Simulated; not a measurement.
# LiF: rattled cells

This session takes LiF and sets out to see what random moves of the atoms cost.

Method: DFT LDA, scalar-relativistic, plane waves, PAW.

### 1 The system as given

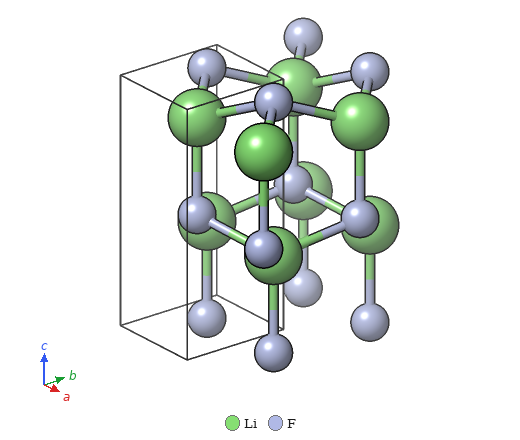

Start, viewed slightly off an axis; lithium green, fluorine light blue. 2×2×1 cells are drawn.

Coordinates:

```xyz
4
Lattice="3.0609 0.0000 0.0000 -1.5305 2.6509 0.0000 0.0000 0.0000 4.8073" Properties=species:S:1:pos:R:3 pbc="T T T"
Li    0.0000    1.7672    1.8323
Li    1.5305    0.8836    4.2360
F     0.0000    1.7672    4.7777
F     1.5305    0.8836    2.3741
```

The structure comes from the Materials Project (structure only).

### 2 Probe: one point at the start

Contents of input.yaml:

```yaml
crystal:
  lattice:
    - [3.0609398175, 0.0, 0.0]
    - [-1.5304699087, 2.6508516414, 0.0]
    - [0.0, 0.0, 4.80732457]
  atoms:
    - { symbol: Li, position: [0.33333333, 0.66666667, 0.38115426] }
    - { symbol: Li, position: [0.66666667, 0.33333333, 0.88115426] }
    - { symbol: F, position: [0.33333333, 0.66666667, 0.99384374] }
    - { symbol: F, position: [0.66666667, 0.33333333, 0.49384374] }
basis:
  ecutwfc: 300.0
kpoints:
  mp_grid: { grid: [6, 6, 4] }
hamiltonian:
  xc: lda
scf:
  occupations: { method: gaussian, width: 0.1 }
output:
  forces: true
  stress: true
  eigenvalues: true
```

On the command line:

```sh
$ dft run input.yaml --threads 1 --pin off --max-ram 1536MiB --backend cpu --events-out ev --progress --plain --runs-dir out
```

Standard output, shortened:

```text
Warning: basis.ecutwfc = 300 eV is below the records' recommended 420 eV, and the density's cutoff is lower with it unless basis.ecutrho_ratio is high enough to keep the records' density cutoff: compare with a run at a higher cutoff
Warning: RAYON_NUM_THREADS=1 ignored (pool sized by the plan → 1); use --threads N
[...]
Pseudopotentials: kind: paw
Pseudopotential: Li, paw, valence charge 3, recommended cutoff 420 eV (normal), Li.paw
Pseudopotential: F, paw, valence charge 7, recommended cutoff 420 eV (normal), F.paw
Functional definition: SPW92
[...]
Crystal: 4 atoms, lattice volume = 39.007 Å³
Basis set: ecut = 300 eV, 463 PW (Γ)
Bands: 14, of which v1, the nominal top of the filled ones, is band 10 counted from 1 (9 counted from 0)
Symmetry: 12 space group operations
Space group: P63mc (ITA 186), of the structure as read, at distance tolerance 3.4e-5 Å
k-points: 21 of 144 (time reversal used)
[...]
SCF iter   1: F=—  HF=-1995.874333 eV  |F-HF|=—  |Δ(HF+E_count)|=         —  Δρ=4.41e-2  dr2=3.09e-1  ethr=1.77e-3  ⟨swp⟩=5.0  Hψ=1363  notcnv=0
[...]
SCF iter   6: F=-1995.760101 eV  HF=-1995.760101 eV  |F-HF|=5.97e-10  |Δ(HF+E_count)|=   2.51e-8  Δρ=2.50e-6  dr2=9.69e-10  ethr=5.00e-10  ⟨swp⟩=3.1  Hψ=836  notcnv=0
[...]
SCF converged after 6 iterations
Free energy (F): -1995.760101 eV
[...]
E sigma→0 (E₀):  -1995.760101 eV
Fermi energy:    2.653225 eV
[...]
--- Forces (eV/Å), atoms counted from 1 ---
  atom   1  Li    -0.00000000    -0.00000000    -0.01423116
  atom   2  Li     0.00000000     0.00000000    -0.01423116
  atom   3  F     -0.00000000     0.00000000     0.01423667
  atom   4  F      0.00000000    -0.00000000     0.01423667
[...]
--- Stress (GPa, compression-positive) ---
       -2.875456       0.000000      -0.000000
        0.000000      -2.875456      -0.000000
        0.000000       0.000000      -3.186133
  P = ⅓ Tr σ = -2.9790 GPa (-29.790 kbar)
--- Band table (eV; the first three rows and the last of 21) ---
  k-point 0: bands = ["-40.3371", "-40.2852", "-20.3017", "-20.0570", "-3.4112", "-1.6053", "-1.6053", "-1.3299", "-1.3299", "-1.1533", "6.4598", "10.7014", "13.9907", "17.1720"]
[...]
```

Run time: 1.4 s. Hardware: 1 thread of Arm Neoverse N1, shared host; peak memory 0.27 GiB.

The cell is taken as given, not relaxed at this level.

### 3 The reference: the undisturbed cell on the scan's mesh

Contents of input.yaml:

```yaml
crystal:
  lattice:
    - [3.0609398175, 0.0, 0.0]
    - [-1.5304699087, 2.6508516414, 0.0]
    - [0.0, 0.0, 4.80732457]
  atoms:
    - { symbol: Li, position: [0.3333333333, 0.6666666667, 0.38115426] }
    - { symbol: Li, position: [0.6666666667, 0.3333333333, 0.88115426] }
    - { symbol: F, position: [0.3333333333, 0.6666666667, 0.99384374] }
    - { symbol: F, position: [0.6666666667, 0.3333333333, 0.49384374] }
basis:
  ecutwfc: 300.0
kpoints:
  mp_grid: { grid: [6, 6, 4] }
hamiltonian:
  xc: lda
scf:
  occupations: { method: gaussian, width: 0.05 }
output:
  forces: true
  stress: true
  eigenvalues: true
```

On the command line:

```sh
$ dft run input.yaml --threads 1 --pin off --max-ram 1536MiB --backend cpu --events-out ev --progress --plain --runs-dir out
```

Standard output, shortened:

```text
Warning: basis.ecutwfc = 300 eV is below the records' recommended 420 eV, and the density's cutoff is lower with it unless basis.ecutrho_ratio is high enough to keep the records' density cutoff: compare with a run at a higher cutoff
Warning: RAYON_NUM_THREADS=1 ignored (pool sized by the plan → 1); use --threads N
[...]
Pseudopotentials: kind: paw
Pseudopotential: Li, paw, valence charge 3, recommended cutoff 420 eV (normal), Li.paw
Pseudopotential: F, paw, valence charge 7, recommended cutoff 420 eV (normal), F.paw
Functional definition: SPW92
[...]
Crystal: 4 atoms, lattice volume = 39.007 Å³
Basis set: ecut = 300 eV, 463 PW (Γ)
Bands: 14, of which v1, the nominal top of the filled ones, is band 10 counted from 1 (9 counted from 0)
Symmetry: 12 space group operations
Space group: P63mc (ITA 186), of the structure as read, at distance tolerance 3.4e-5 Å
k-points: 21 of 144 (time reversal used)
[...]
SCF iter   1: F=—  HF=-1995.874333 eV  |F-HF|=—  |Δ(HF+E_count)|=         —  Δρ=4.41e-2  dr2=3.09e-1  ethr=1.77e-3  ⟨swp⟩=5.0  Hψ=1364  notcnv=0
[...]
SCF iter   6: F=-1995.760101 eV  HF=-1995.760101 eV  |F-HF|=5.98e-10  |Δ(HF+E_count)|=   2.52e-8  Δρ=2.50e-6  dr2=9.70e-10  ethr=5.00e-10  ⟨swp⟩=3.1  Hψ=826  notcnv=0
[...]
SCF converged after 6 iterations
Free energy (F): -1995.760101 eV
[...]
E sigma→0 (E₀):  -1995.760101 eV
Fermi energy:    2.653225 eV
[...]
--- Forces (eV/Å), atoms counted from 1 ---
  atom   1  Li     0.00000000    -0.00000000    -0.01423114
  atom   2  Li     0.00000000     0.00000000    -0.01423114
  atom   3  F      0.00000000     0.00000000     0.01423687
  atom   4  F      0.00000000    -0.00000000     0.01423687
[...]
--- Stress (GPa, compression-positive) ---
       -2.875456       0.000000       0.000000
        0.000000      -2.875456      -0.000000
       -0.000000      -0.000000      -3.186133
  P = ⅓ Tr σ = -2.9790 GPa (-29.790 kbar)
--- Band table (eV; the first three rows and the last of 21) ---
  k-point 0: bands = ["-40.3371", "-40.2852", "-20.3017", "-20.0570", "-3.4112", "-1.6053", "-1.6053", "-1.3299", "-1.3299", "-1.1533", "6.4598", "10.7014", "13.9907", "17.1720"]
[...]
```

Wall time 1.4 s (1 thread of Arm Neoverse N1, shared host); peak memory 0.27 GiB.

The reference gives a free energy of -1995.7601 eV, pressure -2.98 GPa, largest force 0.014 eV/Å and gap on the mesh 7.61 eV.

### 4 The scan: rattled cells

All atoms are moved at random with no net shift, in some cells together with a random strain.

### 5 rms move = 0.288 Å

Contents of input.yaml:

```yaml
crystal:
  lattice:
    - [3.0609398175, 0.0, 0.0]
    - [-1.5304699087, 2.6508516414, 0.0]
    - [0.0, 0.0, 4.80732457]
  atoms:
    - { symbol: Li, position: [0.2733965781, 0.6653104773, 0.3986749358] }
    - { symbol: Li, position: [0.686944905, 0.4045287781, 0.8194784193] }
    - { symbol: F, position: [0.2774153776, 0.605806796, 1.0346442109] }
    - { symbol: F, position: [0.7622431392, 0.3243539486, 0.497198434] }
basis:
  ecutwfc: 300.0
kpoints:
  mp_grid: { grid: [6, 6, 4] }
hamiltonian:
  xc: lda
scf:
  occupations: { method: gaussian, width: 0.05 }
output:
  forces: true
  stress: true
  eigenvalues: true
```

On the command line:

```sh
$ dft run input.yaml --threads 1 --pin off --max-ram 1536MiB --backend cpu --events-out ev --progress --plain --runs-dir out
```

Standard output, shortened:

```text
Warning: basis.ecutwfc = 300 eV is below the records' recommended 420 eV, and the density's cutoff is lower with it unless basis.ecutrho_ratio is high enough to keep the records' density cutoff: compare with a run at a higher cutoff
Warning: RAYON_NUM_THREADS=1 ignored (pool sized by the plan → 1); use --threads N
[...]
Pseudopotentials: kind: paw
Pseudopotential: Li, paw, valence charge 3, recommended cutoff 420 eV (normal), Li.paw
Pseudopotential: F, paw, valence charge 7, recommended cutoff 420 eV (normal), F.paw
Functional definition: SPW92
[...]
Crystal: 4 atoms, lattice volume = 39.007 Å³
Basis set: ecut = 300 eV, 463 PW (Γ)
Bands: 14, of which v1, the nominal top of the filled ones, is band 10 counted from 1 (9 counted from 0)
Symmetry: 1 space group operations
Space group: P1 (ITA 1), of the structure as read, at distance tolerance 3.4e-5 Å
k-points: 76 of 144 (time reversal used)
[...]
SCF iter   1: F=—  HF=-1994.645337 eV  |F-HF|=—  |Δ(HF+E_count)|=         —  Δρ=4.35e-2  dr2=2.98e-1  ethr=1.77e-3  ⟨swp⟩=5.4  Hψ=5134  notcnv=0
[...]
SCF iter   7: F=-1994.535446 eV  HF=-1994.535446 eV  |F-HF|=2.09e-10  |Δ(HF+E_count)|=   1.79e-7  Δρ=4.17e-6  dr2=2.97e-9  ethr=5.00e-10  ⟨swp⟩=4.7  Hψ=3922  notcnv=0
[...]
SCF converged after 7 iterations
Free energy (F): -1994.535446 eV
[...]
E sigma→0 (E₀):  -1994.535446 eV
Fermi energy:    2.892328 eV
[...]
--- Forces (eV/Å), atoms counted from 1 ---
  atom   1  Li     3.21289375     2.56780028    -2.16721388
  atom   2  Li    -0.29271269     0.03569775     2.87042508
  atom   3  F      0.15224106     0.16082205    -1.35903832
  atom   4  F     -3.07242924    -2.76433553     0.65582499
[...]
--- Stress (GPa, compression-positive) ---
        8.961890      11.354920      -7.957820
       11.354919       6.511358      -3.779931
       -7.957820      -3.779932       8.344627
  P = ⅓ Tr σ = 7.9393 GPa (79.393 kbar)
--- Band table (eV; the first three rows and the last of 76) ---
  k-point 0: bands = ["-40.6515", "-40.3411", "-20.9707", "-19.3884", "-3.5162", "-2.9012", "-2.1017", "-1.1375", "-0.5264", "-0.2117", "5.9963", "10.6972", "13.0603", "16.9625"]
[...]
```

Wall time 4.3 s (1 thread of Arm Neoverse N1, shared host); peak memory 0.31 GiB.

### 6 At rms move = 0.109 Å

Contents of input.yaml:

```yaml
crystal:
  lattice:
    - [3.0609398175, 0.0, 0.0]
    - [-1.5304699087, 2.6508516414, 0.0]
    - [0.0, 0.0, 4.80732457]
  atoms:
    - { symbol: Li, position: [0.3467583993, 0.6362594502, 0.3830179698] }
    - { symbol: Li, position: [0.6531127313, 0.315789809, 0.8812262635] }
    - { symbol: F, position: [0.3112709978, 0.6908257814, 0.9773195382] }
    - { symbol: F, position: [0.6888578716, 0.3571249594, 0.5084322285] }
basis:
  ecutwfc: 300.0
kpoints:
  mp_grid: { grid: [6, 6, 4] }
hamiltonian:
  xc: lda
scf:
  occupations: { method: gaussian, width: 0.05 }
output:
  forces: true
  stress: true
  eigenvalues: true
```

On the command line:

```sh
$ dft run input.yaml --threads 1 --pin off --max-ram 1536MiB --backend cpu --events-out ev --progress --plain --runs-dir out
```

Standard output, shortened:

```text
[...]
SCF converged after 7 iterations
Free energy (F): -1995.629807 eV
[...]
E sigma→0 (E₀):  -1995.629807 eV
Fermi energy:    2.648371 eV
[...]
--- Forces (eV/Å), atoms counted from 1 ---
  atom   1  Li    -0.37176047     0.38648097    -0.02573409
  atom   2  Li    -0.17330922     0.53063560    -0.13347498
  atom   3  F      0.30787018    -0.55986074     0.65867534
  atom   4  F      0.23720258    -0.35725632    -0.49946144
[...]
--- Stress (GPa, compression-positive) ---
       -1.882834       0.415399       0.638794
        0.415399      -0.802905      -1.380487
        0.638794      -1.380486      -2.765026
  P = ⅓ Tr σ = -1.8169 GPa (-18.169 kbar)
--- Band table (eV; the first three rows and the last of 76) ---
  k-point 0: bands = ["-40.5409", "-40.0784", "-20.2916", "-20.0184", "-3.4066", "-1.7448", "-1.6069", "-1.3115", "-1.2197", "-1.0812", "6.3779", "10.6810", "13.8466", "16.8833"]
[...]
```

Wall time 4.2 s (1 thread of Arm Neoverse N1, shared host); peak memory 0.31 GiB.

(Continued in part 2 of 2.)
